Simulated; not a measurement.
**Ga27SnSb26 (charge −1): field-gradient calculation (part 1 of 2)**

- system: Ga27SnSb26 (defect cell, 54 atoms in the cell, total charge −1)
- method: DFT, PBE, plane waves, PAW, no spin polarisation

The structure derives from an entry of the Crystallography Open Database.

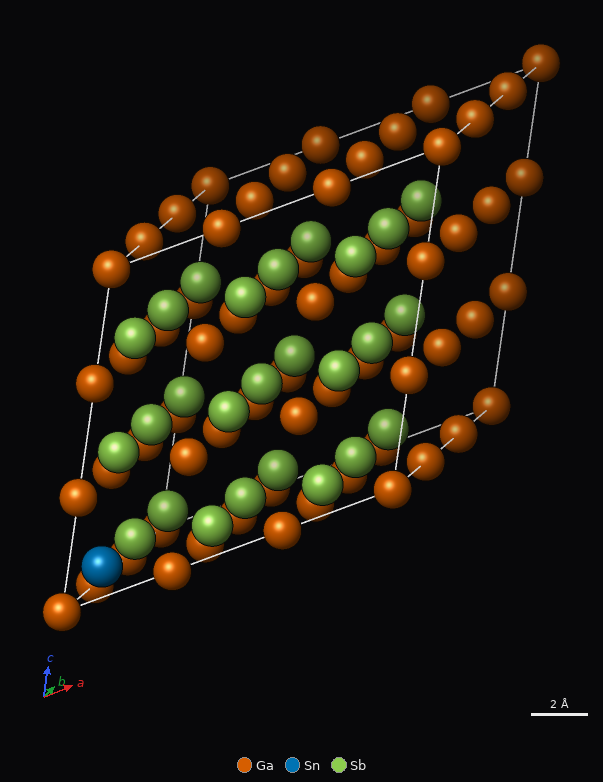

Fig. 1: The input geometry (spheres-only view of the cell of the calculation, seen slightly off an axis). An atom can appear more than once, as a periodic image.

**The input**
```yaml
crystal:
  lattice:
    - [0.0, 9.177, 9.177]
    - [9.177, 0.0, 9.177]
    - [9.177, 9.177, 0.0]
  atoms:
    - { symbol: Ga, position: [0.0, 0.0, 0.0] }
    - { symbol: Ga, position: [0.0, 0.0, 0.3333333333] }
    - { symbol: Ga, position: [0.0, 0.0, 0.6666666667] }
    - { symbol: Ga, position: [0.0, 0.3333333333, 0.0] }
    - { symbol: Ga, position: [0.0, 0.3333333333, 0.3333333333] }
    - { symbol: Ga, position: [0.0, 0.3333333333, 0.6666666667] }
    - { symbol: Ga, position: [0.0, 0.6666666667, 0.0] }
    - { symbol: Ga, position: [0.0, 0.6666666667, 0.3333333333] }
    - { symbol: Ga, position: [0.0, 0.6666666667, 0.6666666667] }
    - { symbol: Ga, position: [0.3333333333, 0.0, 0.0] }
    - { symbol: Ga, position: [0.3333333333, 0.0, 0.3333333333] }
    - { symbol: Ga, position: [0.3333333333, 0.0, 0.6666666667] }
    - { symbol: Ga, position: [0.3333333333, 0.3333333333, 0.0] }
    - { symbol: Ga, position: [0.3333333333, 0.3333333333, 0.3333333333] }
    - { symbol: Ga, position: [0.3333333333, 0.3333333333, 0.6666666667] }
    - { symbol: Ga, position: [0.3333333333, 0.6666666667, 0.0] }
    - { symbol: Ga, position: [0.3333333333, 0.6666666667, 0.3333333333] }
    - { symbol: Ga, position: [0.3333333333, 0.6666666667, 0.6666666667] }
    - { symbol: Ga, position: [0.6666666667, 0.0, 0.0] }
    - { symbol: Ga, position: [0.6666666667, 0.0, 0.3333333333] }
    - { symbol: Ga, position: [0.6666666667, 0.0, 0.6666666667] }
    - { symbol: Ga, position: [0.6666666667, 0.3333333333, 0.0] }
    - { symbol: Ga, position: [0.6666666667, 0.3333333333, 0.3333333333] }
    - { symbol: Ga, position: [0.6666666667, 0.3333333333, 0.6666666667] }
    - { symbol: Ga, position: [0.6666666667, 0.6666666667, 0.0] }
    - { symbol: Ga, position: [0.6666666667, 0.6666666667, 0.3333333333] }
    - { symbol: Ga, position: [0.6666666667, 0.6666666667, 0.6666666667] }
    - { symbol: Sn, position: [0.0833333333, 0.0833333333, 0.0833333333] }
    - { symbol: Sb, position: [0.0833333333, 0.0833333333, 0.4166666667] }
    - { symbol: Sb, position: [0.0833333333, 0.0833333333, 0.75] }
    - { symbol: Sb, position: [0.0833333333, 0.4166666667, 0.0833333333] }
    - { symbol: Sb, position: [0.0833333333, 0.4166666667, 0.4166666667] }
    - { symbol: Sb, position: [0.0833333333, 0.4166666667, 0.75] }
    - { symbol: Sb, position: [0.0833333333, 0.75, 0.0833333333] }
    - { symbol: Sb, position: [0.0833333333, 0.75, 0.4166666667] }
    - { symbol: Sb, position: [0.0833333333, 0.75, 0.75] }
    - { symbol: Sb, position: [0.4166666667, 0.0833333333, 0.0833333333] }
    - { symbol: Sb, position: [0.4166666667, 0.0833333333, 0.4166666667] }
    - { symbol: Sb, position: [0.4166666667, 0.0833333333, 0.75] }
    - { symbol: Sb, position: [0.4166666667, 0.4166666667, 0.0833333333] }
    - { symbol: Sb, position: [0.4166666667, 0.4166666667, 0.4166666667] }
    - { symbol: Sb, position: [0.4166666667, 0.4166666667, 0.75] }
    - { symbol: Sb, position: [0.4166666667, 0.75, 0.0833333333] }
    - { symbol: Sb, position: [0.4166666667, 0.75, 0.4166666667] }
    - { symbol: Sb, position: [0.4166666667, 0.75, 0.75] }
    - { symbol: Sb, position: [0.75, 0.0833333333, 0.0833333333] }
    - { symbol: Sb, position: [0.75, 0.0833333333, 0.4166666667] }
    - { symbol: Sb, position: [0.75, 0.0833333333, 0.75] }
    - { symbol: Sb, position: [0.75, 0.4166666667, 0.0833333333] }
    - { symbol: Sb, position: [0.75, 0.4166666667, 0.4166666667] }
    - { symbol: Sb, position: [0.75, 0.4166666667, 0.75] }
    - { symbol: Sb, position: [0.75, 0.75, 0.0833333333] }
    - { symbol: Sb, position: [0.75, 0.75, 0.4166666667] }
    - { symbol: Sb, position: [0.75, 0.75, 0.75] }
total_charge: -1
kpoints:
  mp_grid: { grid: [2, 2, 2] }
scf:
  occupations: { method: fermi_dirac, width: 0.01 }
hamiltonian:
  xc: pbe
  pseudopotentials: { kind: paw }
output:
  forces: true
  stress: true
  populations: true
  efg:
    quadrupole_moments_barn: { Ga: 0.107, Sn: -0.132, Sb: -0.543 }
    contact_densities: true
  write_density: true
  write_potential: true
  elf: true
  volumetric_format: npy
basis:
  ecutrho_ratio: 8
```

Launch command:
```bash
dft run input.yaml --threads 4 --pin off --max-ram 8192MiB --backend cpu --events-out ev --progress --plain --runs-dir out
```

**The program's output**
```
Sn, Sb: output.efg is read without spin–orbit coupling, which moves field gradients at and beside such atoms by some per cent and up to a factor of two; PAW files take it under magnetization.noncollinear and magnetization.spin_orbit
Engine: dft, aarch64-unknown-linux-gnu
Pseudopotentials: kind: paw
Pseudopotential: Ga, paw, valence charge 13, recommended cutoff 420 eV (normal), Ga.paw
Pseudopotential: Sn, paw, valence charge 14, recommended cutoff 420 eV (normal), Sn.paw
Pseudopotential: Sb, paw, valence charge 15, recommended cutoff 420 eV (normal), Sb.paw
Functional definition: PBE
  parameter kappa = 0.804
  parameter beta = 0.06672455060314922
  exchange = pbe_x(kappa = kappa, mu = beta*pi^2/3)
  correlation = pbe_c(beta = beta)
Crystal: 54 atoms, lattice volume = 1545.725 Å³
Basis set: ecut = 420 eV, 30395 PW (Γ), exchange–correlation on 250×250×250 points (8 copies of the dense FFT grid, shifted against one another)
Bands: 454, of which v1, the nominal top of the filled ones, is band 378 counted from 1 (377 counted from 0)
Symmetry: 24 space group operations
Space group: F-43m (ITA 216), of the structure as read, at distance tolerance 1.2e-4 Å
k-points: 3 of 8
Non-local potential: Ga, projectors of the file, l = 0: 2, l = 1: 2, l = 2: 3, l = 3: 1
Non-local potential: Sn, projectors of the file, l = 0: 2, l = 1: 2, l = 2: 2, l = 3: 2
Non-local potential: Sb, projectors of the file, l = 0: 2, l = 1: 2, l = 2: 2, l = 3: 2
PAW form: soft (Blöchl's): semilocal exchange-correlation on the pseudo side does not see the compensation charge
PAW one-centre angular grid: Ga, 590 points (default); XC on 64 Gauss nodes
PAW one-centre angular grid: Sn, 590 points (default); XC on 64 Gauss nodes
PAW one-centre angular grid: Sb, 590 points (default); XC on 64 Gauss nodes
Initial density: superposition of atomic densities (neutral atoms scaled as one to the charged cell's electrons: chi_scale 0, normalization atom), corrected by the library's trained network
Initial wavefunctions: pseudopotential atomic-orbital guess
Functional: x = pbe(κ = 0.804, μ = 0.2195149727645171), c = pbe(β = 0.06672455060314922)
SCF iter   1: F=—  HF=-276761.909696 eV  |F-HF|=—  |Δ(HF+E_count)|=         —  Δρ=4.32e-3  dr2=3.45e-1  ethr=1.77e-3  ⟨swp⟩=6.3  Hψ=5067  notcnv=0  defer=33
preconditioner: auto → LDOS  [insulator: Δε(μ)=0.305 eV  Ē_g=13.741 eV  σ=0.010 eV  W_gap=0.67  n_scr=338 (ndim 8)  ℏωp=21.0 eV  f_vac=0.091  D(μ)=16.80/eV (n_scr^D=64)  ε∞_Penn≈3.3  β→1.0]
SCF iter   2: F=—  HF=-276761.779951 eV  |F-HF|=—  |Δ(HF+E_count)|=   1.30e-1  Δρ=3.09e-3  dr2=1.12e-1  ethr=4.56e-5  ⟨swp⟩=3.0  Hψ=2746  notcnv=0  defer=206
SCF iter   3: F=—  HF=-276761.726675 eV  |F-HF|=—  |Δ(HF+E_count)|=   5.33e-2  Δρ=9.62e-4  dr2=2.48e-2  ethr=1.48e-5  ⟨swp⟩=3.3  Hψ=2323  notcnv=0  defer=206
SCF iter   4: F=—  HF=-276761.716104 eV  |F-HF|=—  |Δ(HF+E_count)|=   1.06e-2  Δρ=3.00e-4  dr2=8.93e-3  ethr=3.29e-6  ⟨swp⟩=2.0  Hψ=1907  notcnv=0  defer=206
SCF iter   5: F=—  HF=-276761.714517 eV  |F-HF|=—  |Δ(HF+E_count)|=   1.59e-3  Δρ=1.82e-4  dr2=1.72e-3  ethr=1.18e-6  ⟨swp⟩=2.7  Hψ=2012  notcnv=0  defer=206
SCF iter   6: F=—  HF=-276761.714060 eV  |F-HF|=—  |Δ(HF+E_count)|=   4.57e-4  Δρ=6.14e-5  dr2=1.89e-4  ethr=2.27e-7  ⟨swp⟩=2.0  Hψ=2229  notcnv=0  defer=206
SCF iter   7: F=—  HF=-276761.714074 eV  |F-HF|=—  |Δ(HF+E_count)|=   1.35e-5  Δρ=4.38e-5  dr2=7.89e-5  ethr=2.49e-8  ⟨swp⟩=2.0  Hψ=2200  notcnv=0  defer=206
SCF iter   8: F=—  HF=-276761.714694 eV  |F-HF|=—  |Δ(HF+E_count)|=   6.20e-4  Δρ=8.28e-6  dr2=7.01e-7  ethr=1.04e-8  ⟨swp⟩=2.0  Hψ=2337  notcnv=0  defer=206
SCF iter   9: F=—  HF=-276761.714694 eV  |F-HF|=—  |Δ(HF+E_count)|=   1.55e-7  Δρ=2.91e-6  dr2=1.55e-7  ethr=9.28e-11  ⟨swp⟩=2.0  Hψ=2204  notcnv=0  defer=206
SCF iter  10: F=-276761.714694 eV  HF=-276761.714694 eV  |F-HF|=1.35e-8  |Δ(HF+E_count)|=   2.85e-9  Δρ=1.31e-6  dr2=3.05e-8  ethr=1.32e-11  ⟨swp⟩=16.0  Hψ=11349  notcnv=0
SCF 1 converged in 10 iterations: F = -276761.714694 eV  dr2 = 3.05e-8
  greatest PAW one-centre occupation: 0.995 electrons in one spin orbital (limit 2), on the Sb atom at site 32 (counted from 0), in its partial waves of l = 2
```

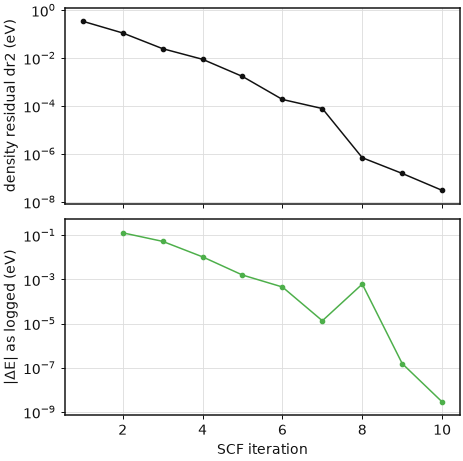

Fig. 2: Convergence of the self-consistent field: density residual dr2 and size of the energy change against the SCF iteration. The residual falls at every step.

```
SCF converged after 10 iterations
Free energy (F): -276761.714694 eV
Harris-Foulkes:  -276761.714694 eV  (|F-HF|=1.35e-8)
Internal energy: -276761.709913 eV  (E = F + TS)
E sigma→0 (E₀):  -276761.712303 eV
Entropy (-TS):   -0.004781 eV (-0.089 meV/atom)
Fermi energy:    7.834412 eV
--- Per-component energies (eV) ---
  E_band       = -6958.887545
  E_kinetic    = 8719.133134
  E_local      = -105030.463938  (includes V_loc(G=0)·N_el)
  E_nonlocal   = 20859.224374
  E_hartree    = 48504.809750
  E_xc         = -5854.244477
  E_vxc        = -4173.363923  (∫ρ·V_xc dr)
  E_paw        = -176808.958269  (= ΣΔE_a)
  E_vpaw       = -24343.041409  (= ΣTr[D̂ρ^β])
  E_aug_tail   = -0.000027  (compensation charges beyond the density's cutoff)
  E_ewald      = -67151.210458
  E_smearing   = -0.004781  (= −TS)
  E_closure    = -0.000000  (closes the sum)
  E_deformation_potential = -13.066064  (in the stress; not in F)
  Σ components = -276761.714694   (vs F -276761.714694, Δ=0.00e0)
--- Forces (eV/Å), atoms counted from 1 ---
  atom   1  Ga     0.27854142     0.27854142     0.27854142
  atom   2  Ga    -0.27854142    -0.27854142     0.27854142
  atom   3  Ga     0.00000000    -0.00000000     0.17277594
  atom   4  Ga    -0.27854142     0.27854142    -0.27854142
  atom   5  Ga    -0.05432956     0.02184986     0.02184986
  atom   6  Ga    -0.02184986     0.05432956     0.02184986
  atom   7  Ga     0.00000000     0.17277594     0.00000000
  atom   8  Ga    -0.02184986     0.02184986     0.05432956
  atom   9  Ga    -0.17277594    -0.00000000    -0.00000000
  atom  10  Ga     0.27854142    -0.27854142    -0.27854142
  atom  11  Ga     0.02184986    -0.05432956     0.02184986
  atom  12  Ga     0.05432956    -0.02184986     0.02184986
  atom  13  Ga     0.02184986     0.02184986    -0.05432956
  atom  14  Ga     0.00000000    -0.00000000    -0.00000000
  atom  15  Ga    -0.02184986    -0.02184986    -0.05432956
  atom  16  Ga     0.05432956     0.02184986    -0.02184986
  atom  17  Ga    -0.02184986    -0.05432956    -0.02184986
  atom  18  Ga     0.00106220    -0.00106220    -0.00106220
  atom  19  Ga     0.17277594    -0.00000000    -0.00000000
  atom  20  Ga     0.02184986    -0.02184986     0.05432956
  atom  21  Ga     0.00000000    -0.17277594    -0.00000000
  atom  22  Ga     0.02184986     0.05432956    -0.02184986
  atom  23  Ga    -0.05432956    -0.02184986    -0.02184986
  atom  24  Ga    -0.00106220     0.00106220    -0.00106220
  atom  25  Ga     0.00000000    -0.00000000    -0.17277594
  atom  26  Ga    -0.00106220    -0.00106220     0.00106220
  atom  27  Ga     0.00106220     0.00106220     0.00106220
  atom  28  Sn    -0.00000000     0.00000000    -0.00000000
  atom  29  Sb     0.04237821     0.04237821    -0.13310244
  atom  30  Sb    -0.04237821    -0.04237821    -0.13310244
  atom  31  Sb     0.04237821    -0.13310244     0.04237821
  atom  32  Sb     0.01902275    -0.01902275    -0.01902275
  atom  33  Sb     0.13310244    -0.04237821     0.04237821
  atom  34  Sb    -0.04237821    -0.13310244    -0.04237821
  atom  35  Sb     0.13310244     0.04237821    -0.04237821
  atom  36  Sb     0.01964312    -0.01964312    -0.01964312
  atom  37  Sb    -0.13310244     0.04237821     0.04237821
  atom  38  Sb    -0.01902275     0.01902275    -0.01902275
  atom  39  Sb    -0.04237821     0.13310244     0.04237821
  atom  40  Sb    -0.01902275    -0.01902275     0.01902275
  atom  41  Sb     0.01902275     0.01902275     0.01902275
  atom  42  Sb    -0.00000000     0.00000000     0.00223281
  atom  43  Sb    -0.04237821     0.04237821     0.13310244
  atom  44  Sb    -0.00000000     0.00223281     0.00000000
  atom  45  Sb    -0.00223281     0.00000000     0.00000000
  atom  46  Sb    -0.13310244    -0.04237821    -0.04237821
  atom  47  Sb     0.04237821     0.13310244    -0.04237821
  atom  48  Sb    -0.01964312     0.01964312    -0.01964312
  atom  49  Sb     0.04237821    -0.04237821     0.13310244
  atom  50  Sb     0.00223281     0.00000000     0.00000000
  atom  51  Sb    -0.00000000    -0.00223281     0.00000000
  atom  52  Sb    -0.01964312    -0.01964312     0.01964312
  atom  53  Sb    -0.00000000     0.00000000    -0.00223281
  atom  54  Sb     0.01964312     0.01964312     0.01964312
  max |Σ_I F_I| component: 2.19e-16 eV/Å
--- Stress (GPa, compression-positive) ---
        2.410310       0.000000      -0.000000
       -0.000000       2.410310       0.000000
       -0.000000       0.000000       2.410310
  P = ⅓ Tr σ = 2.4103 GPa (24.103 kbar)
--- PAW observables at the nuclei: V_zz in 10²¹ V/m², potentials from the cell's mean, atoms counted from 1 ---
  atom   1  Ga V_zz =    -4.205724   η = 0.0000   by run symmetry: allowed   C_q = -10.8813 MHz
            electrostatic potential = -4131.242772 V   contact ρ = 187425.068818 e/Å³
  atom   2  Ga V_zz =    -4.205724   η = 0.0000   by run symmetry: allowed   C_q = -10.8813 MHz
            electrostatic potential = -4131.242772 V   contact ρ = 187425.068818 e/Å³
  atom   3  Ga V_zz =    +0.539188   η = 0.5392   by run symmetry: allowed   C_q = +1.3950 MHz
            electrostatic potential = -4130.943692 V   contact ρ = 187423.796734 e/Å³
  atom   4  Ga V_zz =    -4.205724   η = 0.0000   by run symmetry: allowed   C_q = -10.8813 MHz
            electrostatic potential = -4131.242772 V   contact ρ = 187425.068818 e/Å³
  atom   5  Ga V_zz =    +0.269716   η = 0.8675   by run symmetry: allowed   C_q = +0.6978 MHz
            electrostatic potential = -4130.890440 V   contact ρ = 187423.735859 e/Å³
  atom   6  Ga V_zz =    +0.269716   η = 0.8675   by run symmetry: allowed   C_q = +0.6978 MHz
            electrostatic potential = -4130.890440 V   contact ρ = 187423.735859 e/Å³
  atom   7  Ga V_zz =    +0.539188   η = 0.5392   by run symmetry: allowed   C_q = +1.3950 MHz
            electrostatic potential = -4130.943692 V   contact ρ = 187423.796734 e/Å³
  atom   8  Ga V_zz =    +0.269716   η = 0.8675   by run symmetry: allowed   C_q = +0.6978 MHz
            electrostatic potential = -4130.890440 V   contact ρ = 187423.735859 e/Å³
  atom   9  Ga V_zz =    +0.539188   η = 0.5392   by run symmetry: allowed   C_q = +1.3950 MHz
            electrostatic potential = -4130.943692 V   contact ρ = 187423.796734 e/Å³
  atom  10  Ga V_zz =    -4.205724   η = 0.0000   by run symmetry: allowed   C_q = -10.8813 MHz
            electrostatic potential = -4131.242772 V   contact ρ = 187425.068818 e/Å³
  atom  11  Ga V_zz =    +0.269716   η = 0.8675   by run symmetry: allowed   C_q = +0.6978 MHz
            electrostatic potential = -4130.890440 V   contact ρ = 187423.735859 e/Å³
  atom  12  Ga V_zz =    +0.269716   η = 0.8675   by run symmetry: allowed   C_q = +0.6978 MHz
            electrostatic potential = -4130.890440 V   contact ρ = 187423.735859 e/Å³
  atom  13  Ga V_zz =    +0.269716   η = 0.8675   by run symmetry: allowed   C_q = +0.6978 MHz
            electrostatic potential = -4130.890440 V   contact ρ = 187423.735859 e/Å³
  atom  14  Ga V_zz =    +0.000000   η = 0.0000   by run symmetry: forbidden   C_q = +0.0000 MHz
            electrostatic potential = -4130.853821 V   contact ρ = 187423.900782 e/Å³
  atom  15  Ga V_zz =    +0.269716   η = 0.8675   by run symmetry: allowed   C_q = +0.6978 MHz
            electrostatic potential = -4130.890440 V   contact ρ = 187423.735859 e/Å³
  atom  16  Ga V_zz =    +0.269716   η = 0.8675   by run symmetry: allowed   C_q = +0.6978 MHz
            electrostatic potential = -4130.890440 V   contact ρ = 187423.735859 e/Å³
  atom  17  Ga V_zz =    +0.269716   η = 0.8675   by run symmetry: allowed   C_q = +0.6978 MHz
            electrostatic potential = -4130.890440 V   contact ρ = 187423.735859 e/Å³
  atom  18  Ga V_zz =    -0.028912   η = 0.0000   by run symmetry: allowed   C_q = -0.0748 MHz
            electrostatic potential = -4130.851919 V   contact ρ = 187423.899461 e/Å³
  atom  19  Ga V_zz =    +0.539188   η = 0.5392   by run symmetry: allowed   C_q = +1.3950 MHz
            electrostatic potential = -4130.943692 V   contact ρ = 187423.796734 e/Å³
  atom  20  Ga V_zz =    +0.269716   η = 0.8675   by run symmetry: allowed   C_q = +0.6978 MHz
            electrostatic potential = -4130.890440 V   contact ρ = 187423.735859 e/Å³
  atom  21  Ga V_zz =    +0.539188   η = 0.5392   by run symmetry: allowed   C_q = +1.3950 MHz
            electrostatic potential = -4130.943692 V   contact ρ = 187423.796734 e/Å³
  atom  22  Ga V_zz =    +0.269716   η = 0.8675   by run symmetry: allowed   C_q = +0.6978 MHz
            electrostatic potential = -4130.890440 V   contact ρ = 187423.735859 e/Å³
  atom  23  Ga V_zz =    +0.269716   η = 0.8675   by run symmetry: allowed   C_q = +0.6978 MHz
            electrostatic potential = -4130.890440 V   contact ρ = 187423.735859 e/Å³
  atom  24  Ga V_zz =    -0.028912   η = 0.0000   by run symmetry: allowed   C_q = -0.0748 MHz
            electrostatic potential = -4130.851919 V   contact ρ = 187423.899461 e/Å³
  atom  25  Ga V_zz =    +0.539188   η = 0.5392   by run symmetry: allowed   C_q = +1.3950 MHz
            electrostatic potential = -4130.943692 V   contact ρ = 187423.796734 e/Å³
  atom  26  Ga V_zz =    -0.028912   η = 0.0000   by run symmetry: allowed   C_q = -0.0748 MHz
            electrostatic potential = -4130.851919 V   contact ρ = 187423.899461 e/Å³
  atom  27  Ga V_zz =    -0.028912   η = 0.0000   by run symmetry: allowed   C_q = -0.0748 MHz
            electrostatic potential = -4130.851919 V   contact ρ = 187423.899461 e/Å³
  atom  28  Sn V_zz =    -0.000000   η = 0.0000   by run symmetry: forbidden   C_q = +0.0000 MHz
            electrostatic potential = -8171.546950 V   contact ρ = 1236361.555872 e/Å³
  atom  29  Sb V_zz =    -3.605374   η = 0.2774   by run symmetry: allowed   C_q = +47.3374 MHz
            electrostatic potential = -8407.504935 V   contact ρ = 1350065.026204 e/Å³
  atom  30  Sb V_zz =    -3.605374   η = 0.2774   by run symmetry: allowed   C_q = +47.3374 MHz
            electrostatic potential = -8407.504935 V   contact ρ = 1350065.026204 e/Å³
  atom  31  Sb V_zz =    -3.605374   η = 0.2774   by run symmetry: allowed   C_q = +47.3374 MHz
            electrostatic potential = -8407.504935 V   contact ρ = 1350065.026204 e/Å³
  atom  32  Sb V_zz =    +0.685048   η = 0.0000   by run symmetry: allowed   C_q = -8.9945 MHz
            electrostatic potential = -8407.410299 V   contact ρ = 1350065.110500 e/Å³
  atom  33  Sb V_zz =    -3.605374   η = 0.2774   by run symmetry: allowed   C_q = +47.3374 MHz
            electrostatic potential = -8407.504935 V   contact ρ = 1350065.026204 e/Å³
  atom  34  Sb V_zz =    -3.605374   η = 0.2774   by run symmetry: allowed   C_q = +47.3374 MHz
            electrostatic potential = -8407.504935 V   contact ρ = 1350065.026204 e/Å³
  atom  35  Sb V_zz =    -3.605374   η = 0.2774   by run symmetry: allowed   C_q = +47.3374 MHz
            electrostatic potential = -8407.504935 V   contact ρ = 1350065.026204 e/Å³
  atom  36  Sb V_zz =    +0.795004   η = 0.0000   by run symmetry: allowed   C_q = -10.4381 MHz
```

Time and hardware: the run behind this (54 atoms in its input) needed 1.9 min of wall time on 4 threads of Arm Neoverse V2, with a peak memory of 5.9 GiB. The host was shared with other jobs. The program was a development build.
